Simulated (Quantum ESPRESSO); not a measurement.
# Sr₂MgReO₆: crystal structure

Sr₂MgReO₆, tetragonal, space group I4/m (No. 87), with a = 5.497 Å and c = 7.882 Å. Cell and atoms were relaxed with PBEsol with D3(BJ) dispersion in Quantum ESPRESSO.

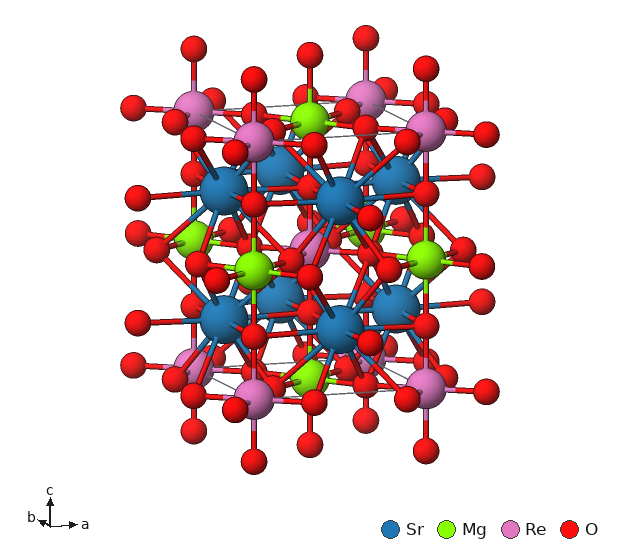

Atoms beyond the cell are drawn where they complete the neighbours of those inside.

## Exercises

1. By how many O atoms is Sr surrounded, and in which shape?
2. By how many O atoms is Mg surrounded, and in which shape?
3. By how many O atoms is Re surrounded, and in which shape?
4. And seen from O: to which atoms is it bound?

## Answers

1. Twelve O, at the corners of a distorted cuboctahedron, eight at 2.58–2.75 Å and four at 2.97 Å.
2. Six O, at the corners of an octahedron, 2.02–2.03 Å away.
3. Six O, at the corners of an octahedron, 1.91 Å away.
4. To one Mg, one Re and four Sr.

The run (Quantum ESPRESSO's pw.x, cell relaxation, PBEsol+D3(BJ), spin-polarised, Sr2MgReO6, 10 atoms, k-mesh 6×6×6, cutoff 612.3 eV) took 33 min on 4 MPI ranks of Arm Neoverse V1, shared host.

[This study's Quantum ESPRESSO runs used version 7.5.]
